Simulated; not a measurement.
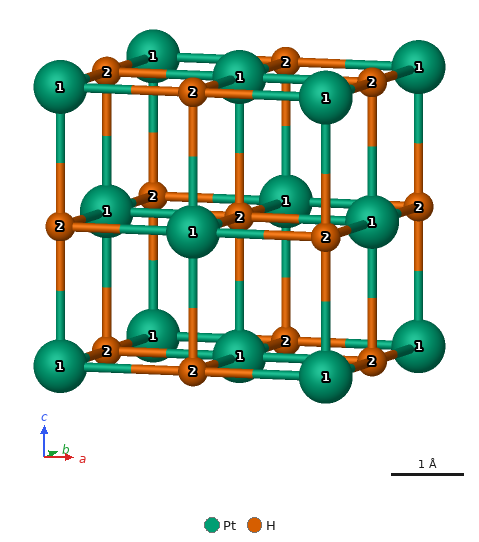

The structure as given in the input (ball-and-stick view of the cell 4 times as large as that of the calculation, set on its symmetry axes, seen slightly off an axis; atoms are numbered from 1 in the order of the input).

PtH: geometry relaxation (part 1 of 2)

The run: geometry relaxation of PtH (Fm-3m, 2 atoms in the cell). Method and program: DFT r2SCAN, scalar-relativistic, plane waves, PAW, no spin polarisation.

The structure derives from an entry of the Crystallography Open Database. It belongs to a series of runs on one base structure; here: 1 H put on empty site 1 of 1 host cells, relaxed. Figures and captions count atoms from 1; the log counts them from 0 in places.

## Output
```
Engine: dft, x86_64-unknown-linux-gnu
Pseudopotentials: kind: paw
Pseudopotential: Pt, paw, valence charge 18, recommended cutoff 500 eV (meta_gga), Pt.paw
Pseudopotential: H, paw, valence charge 1, recommended cutoff 500 eV (meta_gga), H.paw
Functional definition: r2SCAN
  parameter k0 = 0.174
  parameter k1 = 0.065
  parameter a1 = 4.9479
  exchange = r2scan_x(k0 = k0, k1 = k1, a1 = a1)
  correlation = r2scan_c
Crystal: 2 atoms, lattice volume = 15.287 Å³
Basis set: ecut = 500 eV, 387 PW (Γ), exchange–correlation on 96×96×96 points (64 copies of the dense FFT grid, shifted against one another)
Bands: 14, of which v1, the nominal top of the filled ones, is band 10 counted from 1 (9 counted from 0)
Symmetry: 48 space group operations
Space group: Fm-3m (ITA 225), of the structure as read, at distance tolerance 2.5e-5 Å
k-points: 29 of 512
Non-local potential: Pt, projectors of the file, l = 0: 3, l = 1: 2, l = 2: 2, l = 3: 1
Non-local potential: H, projectors of the file, l = 0: 2, l = 1: 1
PAW form: soft (Blöchl's): semilocal exchange-correlation on the pseudo side does not see the compensation charge
PAW frozen core: Pt, regenerated for the run's functional (the file was generated under x = pbe(κ = 0.804, μ = 0.2195149727645171), c = pbe(β = 0.06672455060314922))
PAW one-centre angular grid: Pt, 590 points (default); XC on 160 Gauss nodes
PAW one-centre angular grid: H, 302 points (default); XC on 160 Gauss nodes
Initial density: superposition of atomic densities (neutral atoms: chi_scale 0, normalization atom), corrected by the library's trained network
Initial wavefunctions: pseudopotential atomic-orbital guess
Functional: x = r2scan, c = r2scan; τ floored in thin density (d = 2e-4 eV/Å³)
SCF iter   1: F=—  HF=-12551.733307 eV  |F-HF|=—  |Δ(HF+E_count)|=         —  Δρ=2.28e-2  dr2=7.37e-2  dr2_τ=2.37e-2  ethr=1.77e-3  ⟨swp⟩=5.1  Hψ=2150  notcnv=0
preconditioner: auto → none  [metal: Δε(μ)=0.070 eV  Ē_g=16.167 eV  σ=0.100 eV  W_gap=0.34  n_scr=8 (ndim 8)  ℏωp=31.5 eV  f_vac=0.000  D(μ)=1.22/eV (n_scr^D=14)  sad-step TF]
SCF iter   2: F=—  HF=-12551.720718 eV  |F-HF|=—  |Δ(HF+E_count)|=   1.26e-2  Δρ=1.06e-2  dr2=1.45e-2  dr2_τ=1.77e-3  ethr=3.88e-4  ⟨swp⟩=2.0  Hψ=755  notcnv=0  defer=9
SCF iter   3: F=—  HF=-12551.718418 eV  |F-HF|=—  |Δ(HF+E_count)|=   2.30e-3  Δρ=1.56e-3  dr2=1.14e-4  dr2_τ=2.63e-5  ethr=7.66e-5  ⟨swp⟩=2.0  Hψ=585  notcnv=0  defer=9
SCF iter   4: F=—  HF=-12551.718593 eV  |F-HF|=—  |Δ(HF+E_count)|=   1.75e-4  Δρ=1.76e-4  dr2=2.44e-6  dr2_τ=3.69e-7  ethr=5.99e-7  ⟨swp⟩=2.5  Hψ=578  notcnv=0  defer=9
SCF iter   5: F=—  HF=-12551.718586 eV  |F-HF|=—  |Δ(HF+E_count)|=   7.96e-6  Δρ=2.57e-5  dr2=8.90e-8  dr2_τ=1.00e-8  ethr=1.29e-8  ⟨swp⟩=2.5  Hψ=618  notcnv=0  defer=9
SCF iter   6: F=-12551.718586 eV  HF=-12551.718586 eV  |F-HF|=3.41e-9  |Δ(HF+E_count)|=   3.20e-8  Δρ=5.27e-6  dr2=2.17e-9  dr2_τ=1.66e-10  ethr=4.69e-10  ⟨swp⟩=3.8  Hψ=1560  notcnv=0
SCF 1 converged in 6 iterations: F = -12551.718586 eV  dr2 = 2.17e-9
  greatest PAW one-centre occupation: 1.000 electrons in one spin orbital (limit 2), on the Pt atom at site 0 (counted from 0), in its partial waves of l = 0
relax step   1: F+E_penalty+E_count = -12551.71858557 eV  Δ(F+E_penalty+E_count) = +0.000e0 eV  max|allowed force component| = 6.409e-31 eV/Å  Δτ_max = 0.0000 Å  P = +59.698 GPa  Ω = 15.287 Å³  (6 SCF iters, dr2 threshold 1.00e-7 eV, accepted)
Crystal: 2 atoms, lattice volume = 17.633 Å³
Basis set: ecut = 500 eV, 459 PW (Γ), exchange–correlation on 96×96×96 points (64 copies of the dense FFT grid, shifted against one another)
Initial density: handed on by an earlier stage of this run
Initial wavefunctions: those handed on with the density
iter 1 solved again at ethr=1.84e-4 eV; its pass at ethr=3.10e-3 eV (dr2=3.49e-2 eV) is discarded
SCF iter   1: F=—  HF=-12551.479487 eV  |F-HF|=—  |Δ(HF+E_count)|=         —  Δρ=1.34e-2  dr2=3.58e-2  dr2_τ=8.26e-1  ethr=1.84e-4  ⟨swp⟩=1.0  Hψ=2719  notcnv=0
preconditioner: auto → none  [metal: Δε(μ)=0.038 eV  Ē_g=14.248 eV  σ=0.100 eV  W_gap=0.21  n_scr=8 (ndim 8)  ℏωp=29.3 eV  f_vac=0.000  D(μ)=1.29/eV (n_scr^D=14)]
SCF iter   2: F=—  HF=-12552.163905 eV  |F-HF|=—  |Δ(HF+E_count)|=   6.84e-1  Δρ=1.48e-2  dr2=3.25e-2  dr2_τ=7.06e-3  ethr=1.84e-4  ⟨swp⟩=2.0  Hψ=794  notcnv=0
SCF iter   3: F=—  HF=-12552.155196 eV  |F-HF|=—  |Δ(HF+E_count)|=   8.71e-3  Δρ=7.23e-3  dr2=6.26e-3  dr2_τ=5.83e-4  ethr=1.71e-4  ⟨swp⟩=1.3  Hψ=618  notcnv=0
SCF iter   4: F=—  HF=-12552.153711 eV  |F-HF|=—  |Δ(HF+E_count)|=   1.48e-3  Δρ=2.24e-3  dr2=8.80e-4  dr2_τ=7.00e-5  ethr=3.30e-5  ⟨swp⟩=2.4  Hψ=633  notcnv=0
SCF iter   5: F=—  HF=-12552.154099 eV  |F-HF|=—  |Δ(HF+E_count)|=   3.88e-4  Δρ=3.13e-3  dr2=1.49e-3  dr2_τ=9.66e-5  ethr=4.63e-6  ⟨swp⟩=2.8  Hψ=702  notcnv=0
SCF iter   6: F=—  HF=-12552.153878 eV  |F-HF|=—  |Δ(HF+E_count)|=   2.21e-4  Δρ=2.12e-3  dr2=6.49e-4  dr2_τ=4.16e-5  ethr=4.63e-6  ⟨swp⟩=1.1  Hψ=413  notcnv=0
SCF iter   7: F=—  HF=-12552.153716 eV  |F-HF|=—  |Δ(HF+E_count)|=   1.63e-4  Δρ=6.34e-4  dr2=5.86e-5  dr2_τ=4.00e-6  ethr=3.42e-6  ⟨swp⟩=2.4  Hψ=592  notcnv=0
SCF iter   8: F=—  HF=-12552.153694 eV  |F-HF|=—  |Δ(HF+E_count)|=   2.17e-5  Δρ=1.71e-4  dr2=4.18e-6  dr2_τ=2.77e-7  ethr=3.09e-7  ⟨swp⟩=2.7  Hψ=635  notcnv=0
SCF iter   9: F=—  HF=-12552.153693 eV  |F-HF|=—  |Δ(HF+E_count)|=   9.44e-7  Δρ=6.01e-5  dr2=5.14e-7  dr2_τ=3.77e-8  ethr=2.20e-8  ⟨swp⟩=2.2  Hψ=597  notcnv=0
SCF iter  10: F=-12552.153693 eV  HF=-12552.153693 eV  |F-HF|=1.27e-11  |Δ(HF+E_count)|=   1.36e-7  Δρ=3.86e-7  dr2=8.26e-12  dr2_τ=9.01e-12  ethr=1.05e-9  ⟨swp⟩=5.6  Hψ=1873  notcnv=0
SCF 2 converged in 10 iterations: F = -12552.153693 eV  dr2 = 8.26e-12
relax step   2: F+E_penalty+E_count = -12552.15369287 eV  Δ(F+E_penalty+E_count) = -4.351e-1 eV  max|allowed force component| = 3.451e-31 eV/Å  Δτ_max = 0.0000 Å  P = +6.879 GPa  Ω = 17.633 Å³  energy of the carried Pulay correction = -1.522e-3 eV  (10 SCF iters, dr2 threshold 2.00e-7 eV, accepted)
Crystal: 2 atoms, lattice volume = 17.992 Å³
iter 1 solved again at ethr=3.24e-6 eV; its pass at ethr=3.10e-3 eV (dr2=6.16e-4 eV) is discarded
SCF iter   1: F=—  HF=-12552.147956 eV  |F-HF|=—  |Δ(HF+E_count)|=         —  Δρ=1.88e-3  dr2=6.93e-4  dr2_τ=1.48e-2  ethr=3.24e-6  ⟨swp⟩=1.1  Hψ=2629  notcnv=0
preconditioner: auto → none  [metal: Δε(μ)=0.040 eV  Ē_g=14.105 eV  σ=0.100 eV  W_gap=0.22  n_scr=8 (ndim 8)  ℏωp=29.0 eV  f_vac=0.000  D(μ)=1.29/eV (n_scr^D=14)]
SCF iter   2: F=—  HF=-12552.163253 eV  |F-HF|=—  |Δ(HF+E_count)|=   1.53e-2  Δρ=1.83e-3  dr2=5.20e-4  dr2_τ=1.10e-4  ethr=3.24e-6  ⟨swp⟩=2.0  Hψ=652  notcnv=0
SCF iter   3: F=—  HF=-12552.163116 eV  |F-HF|=—  |Δ(HF+E_count)|=   1.37e-4  Δρ=8.60e-4  dr2=9.57e-5  dr2_τ=7.58e-6  ethr=2.74e-6  ⟨swp⟩=2.2  Hψ=522  notcnv=0
SCF iter   4: F=—  HF=-12552.163086 eV  |F-HF|=—  |Δ(HF+E_count)|=   3.04e-5  Δρ=1.93e-4  dr2=4.90e-6  dr2_τ=4.79e-7  ethr=5.04e-7  ⟨swp⟩=2.1  Hψ=563  notcnv=0
SCF iter   5: F=—  HF=-12552.163090 eV  |F-HF|=—  |Δ(HF+E_count)|=   3.97e-6  Δρ=2.81e-4  dr2=1.21e-5  dr2_τ=6.58e-7  ethr=2.58e-8  ⟨swp⟩=2.0  Hψ=656  notcnv=0
SCF iter   6: F=—  HF=-12552.163087 eV  |F-HF|=—  |Δ(HF+E_count)|=   2.27e-6  Δρ=1.03e-4  dr2=1.61e-6  dr2_τ=7.52e-8  ethr=2.58e-8  ⟨swp⟩=2.0  Hψ=541  notcnv=0
SCF iter   7: F=-12552.163087 eV  HF=-12552.163087 eV  |F-HF|=1.69e-9  |Δ(HF+E_count)|=   3.30e-7  Δρ=4.76e-6  dr2=3.13e-9  dr2_τ=6.11e-10  ethr=1.05e-9  ⟨swp⟩=2.9  Hψ=1473  notcnv=0
SCF 3 converged in 7 iterations: F = -12552.163087 eV  dr2 = 3.13e-9
relax step   3: F+E_penalty+E_count = -12552.16308711 eV  Δ(F+E_penalty+E_count) = -9.394e-3 eV  max|allowed force component| = 3.616e-31 eV/Å  Δτ_max = 0.0000 Å  P = +1.790 GPa  Ω = 17.992 Å³  energy of the carried Pulay correction = -1.736e-3 eV  (7 SCF iters, dr2 threshold 2.00e-7 eV, accepted)
Crystal: 2 atoms, lattice volume = 18.130 Å³
iter 1 solved again at ethr=4.00e-7 eV; its pass at ethr=3.10e-3 eV (dr2=7.60e-5 eV) is discarded
SCF iter   1: F=—  HF=-12552.161620 eV  |F-HF|=—  |Δ(HF+E_count)|=         —  Δρ=7.04e-4  dr2=9.79e-5  dr2_τ=2.09e-3  ethr=4.00e-7  ⟨swp⟩=2.0  Hψ=2544  notcnv=0
preconditioner: auto → none  [metal: Δε(μ)=0.039 eV  Ē_g=14.030 eV  σ=0.100 eV  W_gap=0.21  n_scr=8 (ndim 8)  ℏωp=28.9 eV  f_vac=0.000  D(μ)=1.29/eV (n_scr^D=14)]
SCF iter   2: F=—  HF=-12552.163790 eV  |F-HF|=—  |Δ(HF+E_count)|=   2.17e-3  Δρ=6.69e-4  dr2=7.07e-5  dr2_τ=1.52e-5  ethr=4.00e-7  ⟨swp⟩=2.0  Hψ=656  notcnv=0
SCF iter   3: F=—  HF=-12552.163771 eV  |F-HF|=—  |Δ(HF+E_count)|=   1.93e-5  Δρ=3.11e-4  dr2=1.27e-5  dr2_τ=9.93e-7  ethr=3.72e-7  ⟨swp⟩=2.2  Hψ=527  notcnv=0
SCF iter   4: F=—  HF=-12552.163767 eV  |F-HF|=—  |Δ(HF+E_count)|=   3.15e-6  Δρ=6.84e-5  dr2=6.30e-7  dr2_τ=6.52e-8  ethr=6.67e-8  ⟨swp⟩=2.2  Hψ=564  notcnv=0
SCF iter   5: F=—  HF=-12552.163768 eV  |F-HF|=—  |Δ(HF+E_count)|=   4.79e-7  Δρ=9.62e-5  dr2=1.44e-6  dr2_τ=7.67e-8  ethr=1.05e-9  ⟨swp⟩=5.0  Hψ=1881  notcnv=0
SCF iter   6: F=-12552.163768 eV  HF=-12552.163768 eV  |F-HF|=6.43e-8  |Δ(HF+E_count)|=   2.69e-7  Δρ=2.93e-5  dr2=1.32e-7  dr2_τ=5.72e-9  ethr=1.05e-9  ⟨swp⟩=2.8  Hψ=1457  notcnv=0
SCF 4 converged in 6 iterations: F = -12552.163768 eV  dr2 = 1.32e-7
relax step   4: F+E_penalty+E_count = -12552.16376760 eV  Δ(F+E_penalty+E_count) = -6.805e-4 eV  max|allowed force component| = 3.780e-31 eV/Å  Δτ_max = 0.0000 Å  P = -0.003 GPa  Ω = 18.130 Å³  energy of the carried Pulay correction = -1.817e-3 eV  (6 SCF iters, dr2 threshold 2.00e-7 eV, accepted)
Initial wavefunctions: pseudopotential atomic-orbital guess (no wavefunctions were taken with the density)
iter 1 solved again at ethr=5.31e-8 eV; its pass at ethr=3.10e-3 eV (dr2=1.01e-5 eV) is discarded
SCF iter   1: F=—  HF=-12552.165560 eV  |F-HF|=—  |Δ(HF+E_count)|=         —  Δρ=9.93e-4  dr2=1.08e-5  dr2_τ=7.28e-5  ethr=5.31e-8  ⟨swp⟩=3.0  Hψ=3215  notcnv=0
preconditioner: auto → none  [metal: Δε(μ)=0.039 eV  Ē_g=14.035 eV  σ=0.100 eV  W_gap=0.21  n_scr=8 (ndim 8)  ℏωp=28.9 eV  f_vac=0.000  D(μ)=1.29/eV (n_scr^D=14)]
SCF iter   2: F=—  HF=-12552.165923 eV  |F-HF|=—  |Δ(HF+E_count)|=   3.63e-4  Δρ=4.90e-4  dr2=2.50e-6  dr2_τ=2.11e-5  ethr=5.31e-8  ⟨swp⟩=2.1  Hψ=592  notcnv=0
SCF iter   3: F=—  HF=-12552.166075 eV  |F-HF|=—  |Δ(HF+E_count)|=   1.52e-4  Δρ=8.90e-5  dr2=6.15e-7  dr2_τ=5.96e-7  ethr=1.32e-8  ⟨swp⟩=2.0  Hψ=569  notcnv=0
SCF iter   4: F=—  HF=-12552.166080 eV  |F-HF|=—  |Δ(HF+E_count)|=   5.11e-6  Δρ=2.11e-5  dr2=1.22e-8  dr2_τ=2.30e-8  ethr=3.24e-9  ⟨swp⟩=2.0  Hψ=568  notcnv=0
SCF iter   5: F=—  HF=-12552.166080 eV  |F-HF|=—  |Δ(HF+E_count)|=   3.10e-7  Δρ=2.99e-6  dr2=5.51e-10  dr2_τ=3.54e-10  ethr=6.42e-11  ⟨swp⟩=2.0  Hψ=656  notcnv=0
SCF iter   6: F=-12552.166080 eV  HF=-12552.166080 eV  |F-HF|=3.06e-10  |Δ(HF+E_count)|=   2.85e-9  Δρ=9.66e-7  dr2=5.35e-11  dr2_τ=4.11e-11  ethr=2.43e-12  ⟨swp⟩=4.0  Hψ=1243  notcnv=0
SCF 5 converged in 6 iterations: F = -12552.166080 eV  dr2 = 5.35e-11
relax step   5: F+E_penalty+E_count = -12552.16608007 eV  Δ(F+E_penalty+E_count) = -2.312e-3 eV  max|allowed force component| = 1.972e-31 eV/Å  Δτ_max = 0.0000 Å  P = +0.046 GPa  Ω = 18.130 Å³  stress off target by 4.62e-2 GPa  SCF on the basis re-selected at this cell (its energy is not comparable with the rows above)  (6 SCF iters)
```

The r2SCAN cell relaxation behind this (2 atoms in its input) took 2.4 s (wall time) on 2 threads of Intel Xeon 6975P-C (Granite Rapids), with a peak memory of 0.4 GiB. The command was `dft run input.yaml --threads 2 --pin off --max-ram 5120MiB --backend cpu --events-out ev --progress --plain --runs-dir out`. The machine was shared, so the time is rough. The program was a development build.
